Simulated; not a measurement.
# Neighbours in TiC, shell by shell

TiC (space group Fm3̄m, No. 225); a = 4.333 Å. This is the relaxed structure, by PBE.

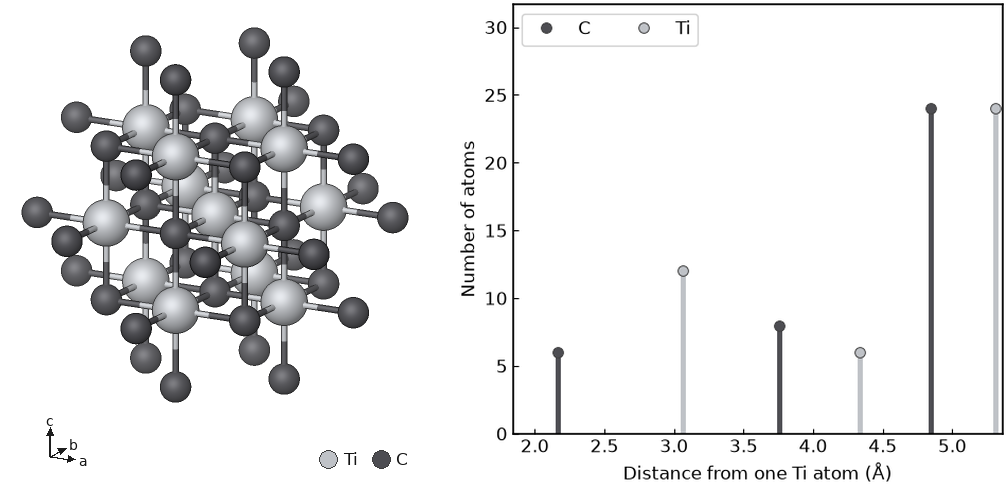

Counting outward from one Ti, the atoms come in shells: 6 C at 2.17 Å, 12 Ti at 3.06 Å, 8 C at 3.75 Å and 6 Ti at 4.33 Å. A pair distribution function has its peaks at these distances, each broadened by the atoms' motion. The nearest other Ti atoms lie 3.06 Å away, 1.41 times as far as the first shell.

| distance (Å) | element | atoms |
| --- | --- | --- |
| 2.167 | C | 6 |
| 3.064 | Ti | 12 |
| 3.752 | C | 8 |
| 4.333 | Ti | 6 |
| 4.844 | C | 24 |
| 5.307 | Ti | 24 |

Run time: 2.5 s on 4 threads of Arm Neoverse V1, shared host (cell relaxation, PBE, TiC, 2 atoms, k-mesh 14×14×14, cutoff 420 eV).
